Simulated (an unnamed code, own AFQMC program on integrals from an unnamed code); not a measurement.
# The rhenium atom (sextet): AFQMC on the coupled-cluster ladder, def2-SVP, part 2 of 2

unnamed code, Gaussian basis, and an in-house AFQMC program on its integrals; all values are calculated; def2-SVP, frozen cores. The steps go on from the part before.

## 13. CCSDTQ on UHF

The input, in.yaml:

```yaml
crystal:
  periodic: [false, false, false]
  atoms:
    - {symbol: Re, position_ang: [0.000000, 0.000000, 0.000000]}
basis:
  gaussian: {orbitals: def2-SVP}
magnetization: {spin_polarized: true, initial_magnetization: 5}
correlation: {method: ccsdtq, electrons: outside_noble_gas}
```

Launch:

```bash
$ dft run in.yaml --threads 1 --pin off --events-out ev --progress --plain --max-ram 24576MiB --backend cuda --devices 0, --max-vram 18GiB
```

Log:

```text
Functional definition: HF
  name "HF"
  cite "Fock, Z. Phys. 61, 126 (1930) doi:10.1007/BF01340294"
  parent pbe
  exchange = exact_x
  correlation = 0
302 factors; integrals over basis functions are off by at most 3.3e-8 eV
mean field evaluation 1: about -2109.5179 eV, gradient 4.3e0 eV
mean field evaluation 2: about -2109.5193 eV, gradient 4.3e0 eV
mean field evaluation 4: about -2109.6919 eV, gradient 3.1e-1 eV
mean field evaluation 8: about -2109.6932 eV, gradient 6.4e-4 eV
mean field evaluation 16: about -2108.3636 eV, gradient 5.1e0 eV
mean field evaluation 32: about -2107.8051 eV, gradient 1.0e-2 eV
mean field evaluation 64: about -2107.8055 eV, gradient 1.2e-4 eV
mean field -2109.69316295 eV, -77.5297937370 hartree, gradient 5.3e-6 eV, S^2 8.797438; 3 other end points of the search recorded, 0 dependent functions left out
determinant -2109.69316295 eV, -77.5297937370 hartree, with singles and doubles -2112.32233875 eV, -77.6264141656 hartree
determinant -2107.80545567 eV, -77.4604217739 hartree, with singles and doubles -2110.47103829 eV, -77.5583801287 hartree
4 core orbitals not correlated: weight in the atoms' cores, before any rotation towards them, 1.000 or more for the frozen orbitals, at most 0.000 for the correlated occupied ones
reference -2109.69316295 eV, -77.5297937370 hartree; 6, 1 occupied and 22, 27 virtual orbitals, 302 factors
second order -2.35500580 eV of doubles, -0.00000000 eV of singles
cycle   1  -2.54482878 eV  change   -1.9e-1 eV  update   5.6e-2
cycle   2  -2.68851206 eV  change   -1.4e-1 eV  update   2.5e-2
cycle   3  -2.68754975 eV  change    9.6e-4 eV  update   7.3e-3
cycle   4  -2.69197345 eV  change   -4.4e-3 eV  update   4.1e-3
cycle   5  -2.69255177 eV  change   -5.8e-4 eV  update   2.0e-3
cycle   6  -2.69440765 eV  change   -1.9e-3 eV  update   8.2e-4
cycle   7  -2.69438999 eV  change    1.8e-5 eV  update   2.6e-4
cycle   8  -2.69427555 eV  change    1.1e-4 eV  update   9.2e-5
cycle   9  -2.69427127 eV  change    4.3e-6 eV  update   3.4e-5
cycle  10  -2.69426344 eV  change    7.8e-6 eV  update   1.6e-5
cycle  11  -2.69426048 eV  change    3.0e-6 eV  update   1.0e-5
cycle  12  -2.69426024 eV  change    2.5e-7 eV  update   4.5e-6
cycle  13  -2.69425935 eV  change    8.8e-7 eV  update   1.2e-6
cycle  14  -2.69425932 eV  change    3.3e-8 eV  update   3.1e-7
Total energy: -2112.38742227 eV, -77.6288059408 hartree
```

Wall time 15 s (1 × NVIDIA H100 80GB HBM3 with 1 thread of AMD EPYC 7R13 (Zen 3), shared host); peak host memory 1.5 GiB.

From the report: ⟨S²⟩ of the determinant 8.797 (pure sextet: 8.75); correlation -2.6943 eV; T1 0.018; largest double amplitude 0.08.

## 14. Phaseless AFQMC, CISD trial on UHF

It reads the integrals that the CCSD(T) run on this determinant wrote.

Launch:

```bash
$ afqmc ham --method phaseless --trial cisd --walkers 4000 --populations 20 --least-time 60 --time-step 0.005 --steps-per-block 50 --equilibration-blocks 28 --max-blocks 4000 --target-error 0.0001 --factor-cut 1e-05 --start spin_pure --seed 9752 --release-times 0.24,0.5,1,1.5 --release-step 0.02 --release-every 3 --taylor-order 6
```

Log:

```text
orbitals 28  electrons 6 1  factors 205 of 209
reference energy -77.52979368 Eh
CCSD correlation -0.09662505 Eh in 9 cycles, weight of the determinant in the CISD state 0.9342
energy of the start -77.626031 Eh
 block  time / (1/Eh)  mean weight  energy / Eh
     1     0.250  1.0001  -77.625810
     2     0.500  1.0001  -77.626223
     3     0.750  1.0002  -77.626770
     4     1.000  1.0001  -77.627132
     5     1.250  1.0001  -77.627473
     6     1.500  1.0001  -77.627633
     7     1.750  1.0000  -77.628005
     8     2.000  1.0000  -77.628093
     9     2.250  1.0000  -77.628080
    10     2.500  0.9999  -77.628011
    11     2.750  1.0000  -77.628075
    12     3.000  1.0000  -77.628051
    13     3.250  0.9998  -77.628030
    14     3.500  0.9999  -77.628324
    15     3.750  1.0001  -77.628385
    16     4.000  1.0003  -77.628767
    17     4.250  1.0000  -77.628945
    18     4.500  1.0001  -77.628526
    19     4.750  1.0000  -77.628640
    20     5.000  1.0000  -77.628743
    21     5.250  1.0000  -77.628589
    22     5.500  1.0000  -77.628454
    23     5.750  1.0001  -77.628492
    24     6.000  1.0000  -77.628520
    25     6.250  0.9999  -77.628616
    26     6.500  1.0001  -77.628604
    27     6.750  0.9999  -77.628737
    28     7.000  1.0000  -77.628490
    29     7.250  1.0001  -77.628494
    30     7.500  1.0000  -77.628479
    31     7.750  0.9999  -77.628574
    32     8.000  0.9998  -77.628649
    33     8.250  0.9999  -77.628675
    34     8.500  1.0001  -77.628662
    35     8.750  1.0000  -77.628509
    36     9.000  1.0001  -77.628401
    37     9.250  0.9999  -77.628453
    38     9.500  1.0000  -77.628478
    39     9.750  0.9998  -77.628335
    40    10.000  0.9999  -77.628574
    41    10.250  1.0001  -77.628480
    42    10.500  0.9998  -77.628780
    43    10.750  0.9999  -77.628929
    44    11.000  1.0001  -77.628634
    45    11.250  1.0003  -77.628556
    46    11.500  1.0000  -77.628589
    47    11.750  0.9999  -77.628410
    48    12.000  1.0001  -77.628462
    49    12.250  0.9996  -77.628729
    50    12.500  0.9999  -77.628772
    51    12.750  1.0000  -77.628644
    52    13.000  1.0001  -77.628611
    53    13.250  1.0000  -77.628643
    54    13.500  1.0000  -77.628597
    55    13.750  1.0002  -77.628668
    56    14.000  0.9998  -77.628541
    57    14.250  0.9999  -77.628774
    58    14.500  0.9998  -77.628701
    59    14.750  0.9998  -77.628685
    60    15.000  1.0001  -77.628579
    61    15.250  1.0000  -77.628502
    62    15.500  1.0000  -77.628631
    63    15.750  1.0001  -77.628560
    64    16.000  0.9997  -77.628856
    65    16.250  0.9998  -77.628735
    66    16.500  0.9999  -77.628484
    67    16.750  1.0001  -77.628766
    68    17.000  1.0001  -77.629162
    69    17.250  1.0000  -77.628796
    70    17.500  1.0000  -77.628876
    71    17.750  0.9999  -77.628771
    72    18.000  1.0002  -77.628880
    73    18.250  1.0000  -77.628474
    74    18.500  1.0002  -77.628429
    75    18.750  1.0000  -77.628310
    76    19.000  1.0002  -77.628414
    77    19.250  0.9999  -77.628288
    78    19.500  1.0000  -77.628202
error from the spread of 20 populations
released: time / (1/Eh)  energy / Eh  error  mean overlap
  0.24  -77.628687  0.000029  0.9983
  0.50  -77.628702  0.000031  0.9990
  1.00  -77.628707  0.000023  1.0001
  1.50  -77.628704  0.000024  1.0040
energy -77.628604 +/- 0.000038 Eh
```

Hardware: 1 × NVIDIA H100 80GB HBM3 with 1 thread of AMD EPYC 7R13 (Zen 3), shared host.

Energy -2112.3819 ± 0.0010 eV. Caveats: constraint bias not in the error.

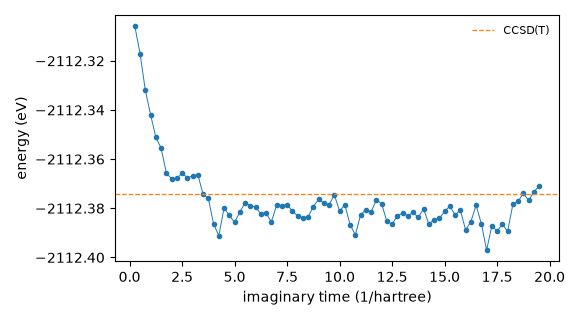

Block energies along the walk.

## 15. Phaseless AFQMC, single-determinant trial on UHF

It reads the integrals that the CCSD(T) run on this determinant wrote.

Launch:

```bash
$ afqmc ham --method phaseless --trial hf --walkers 4000 --populations 20 --least-time 40 --time-step 0.005 --steps-per-block 20 --equilibration-blocks 112 --max-blocks 4000 --target-error 0.00048 --factor-cut 1e-05 --start spin_pure --seed 6280 --taylor-order 6
```

Log:

```text
orbitals 28  electrons 6 1  factors 205 of 209
reference energy -77.52979368 Eh
CCSD correlation -0.09662505 Eh in 9 cycles, weight of the determinant in the CISD state 0.9342
energy of the start -77.530132 Eh
 block  time / (1/Eh)  mean weight  energy / Eh
     1     0.100  1.0004  -77.548686
     2     0.200  1.0005  -77.563782
     3     0.300  1.0007  -77.575886
     4     0.400  1.0003  -77.584120
     5     0.500  1.0004  -77.591147
     6     0.600  1.0005  -77.596111
     7     0.700  1.0003  -77.600615
     8     0.800  1.0003  -77.602988
     9     0.900  1.0004  -77.606844
    10     1.000  1.0003  -77.610586
    13     1.300  1.0001  -77.616655
    19     1.900  1.0002  -77.621586
    25     2.500  0.9998  -77.621758
    31     3.100  1.0001  -77.623907
    37     3.700  1.0001  -77.626213
    43     4.300  1.0000  -77.627639
    49     4.900  1.0001  -77.626381
    55     5.500  0.9999  -77.628411
    61     6.100  1.0000  -77.627909
    67     6.700  1.0000  -77.628795
    73     7.300  0.9999  -77.627843
    79     7.900  1.0001  -77.629133
    85     8.500  1.0002  -77.629745
    91     9.100  1.0001  -77.628837
    97     9.700  0.9999  -77.631956
   103    10.300  1.0000  -77.629846
   109    10.900  0.9998  -77.628806
   115    11.500  1.0000  -77.629560
   121    12.100  1.0000  -77.627262
   127    12.700  0.9998  -77.629711
   133    13.300  0.9998  -77.628472
   139    13.900  1.0002  -77.628593
   145    14.500  1.0001  -77.624923
   151    15.100  0.9999  -77.626058
   157    15.700  0.9999  -77.628482
   163    16.300  0.9999  -77.633437
   169    16.900  1.0000  -77.631115
   175    17.500  1.0000  -77.629694
   181    18.100  0.9999  -77.626911
   187    18.700  1.0002  -77.627128
   193    19.300  1.0002  -77.630061
   199    19.900  0.9999  -77.628788
   205    20.500  0.9997  -77.629066
   211    21.100  0.9997  -77.627909
   217    21.700  1.0001  -77.628606
   223    22.300  1.0001  -77.626082
   229    22.900  1.0001  -77.631418
   235    23.500  0.9999  -77.626822
   241    24.100  1.0000  -77.625553
   247    24.700  1.0001  -77.625408
   253    25.300  1.0002  -77.625025
   259    25.900  0.9998  -77.627428
error from the spread of 20 populations
energy -77.628282 +/- 0.000466 Eh
```

Energy -2112.3732 ± 0.0127 eV. Caveats: constraint bias not in the error.

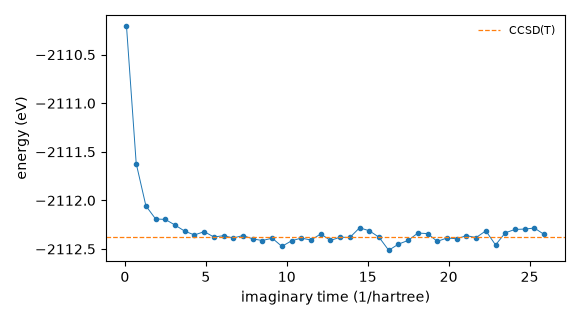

Block energies along the walk.

## 16. Free-projection AFQMC, CISD trial on UHF

It reads the integrals that the CCSD(T) run on this determinant wrote.

Launch:

```bash
$ afqmc ham --method free --trial cisd --walkers 4000 --time-step 0.03 --max-blocks 4000 --target-error 0.00019 --factor-cut 1e-05 --seed 2957 --times 0,0.3,0.6,1.2,1.8,2.4,3.6,4.8,6 --taylor-order 8
```

Log:

```text
orbitals 28  electrons 6 1  factors 205 of 209
reference energy -77.52979368 Eh
CCSD correlation -0.09662505 Eh in 9 cycles, weight of the determinant in the CISD state 0.9342
repeat  energy at the last time / Eh  error
    10  -77.628841  0.000050
    20  -77.628786  0.000034
    30  -77.628773  0.000042
time / (1/Eh)  energy / Eh  error  mean overlap
  0.00  -77.626415  0.000006  1.0704
  0.30  -77.627486  0.000011  1.0715
  0.60  -77.628011  0.000013  1.0710
  1.20  -77.628430  0.000011  1.0721
  1.80  -77.628618  0.000013  1.0720
  2.40  -77.628670  0.000019  1.0742
  3.60  -77.628754  0.000020  1.0757
  4.80  -77.628764  0.000021  1.0791
  6.00  -77.628772  0.000041  1.0826
energy -77.628772 +/- 0.000041 Eh
```

Energy -2112.3865 ± 0.0011 eV. Caveats: remainder of the start not in the error.

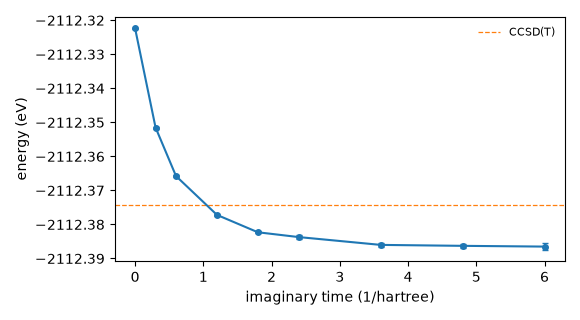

Energy against projection time, with error bars.

## 17. All levels side by side

The full CI on restricted orbitals is not used as the yardstick for these unrestricted rows.

On the UHF determinant, counted from CCSDTQ (a yardstick, not exact):

```
                                                              level  energy (eV)  from CCSDTQ (meV)  statistical error (meV)
                                                                 HF   -2109.6932            +2694.3                               
                                                                MP2   -2112.0481             +339.3                               
                                                               CCSD   -2112.3225              +65.0                               
                                                            CCSD(T)   -2112.3742              +13.2                               
                                                           CCSDT(Q)   -2112.3873               +0.1                               
                                                             CCSDTQ   -2112.3874                0.0                               
              Phaseless AFQMC, CISD trial, step 0.005, 4000 walkers   -2112.3819               +5.5                      1.0
Phaseless AFQMC, single-determinant trial, step 0.005, 4000 walkers   -2112.3732              +14.3                     12.7
         Free-projection AFQMC, CISD trial, step 0.03, 4000 walkers   -2112.3865               +0.9                      1.1
```

The functionals' totals stand on their own zeros and serve differences with other points: PBE -2127.941 eV; r2SCAN -2128.219 eV; PBE0 -2126.893 eV; B3LYP -2127.918 eV; wB97M-V -2124.838 eV; B2PLYP -2121.399 eV.

## 18. Outcome

What follows sums up all 2 parts.

```
                                                    quantity             value
                                  CCSD(T) on UHF from CCSDTQ         +13.2 meV
              Phaseless AFQMC, CISD trial on UHF from CCSDTQ    +5.5 ± 1.0 meV
Phaseless AFQMC, single-determinant trial on UHF from CCSDTQ  +14.3 ± 12.7 meV
        Free-projection AFQMC, CISD trial on UHF from CCSDTQ    +0.9 ± 1.1 meV
```

What this shows: On UHF the phaseless walk with the CISD trial lies +5.5 meV from CCSDTQ, 5 times its error bar. Free projection has no constraint; at the last time it gives +0.9 ± 1.1 meV, and from a start that isn't spin pure other spins can mix in. Error bars are statistical and leave out the constraint, the time step and what remains of the start. Re carries a core potential, and spin-orbit coupling is left out.
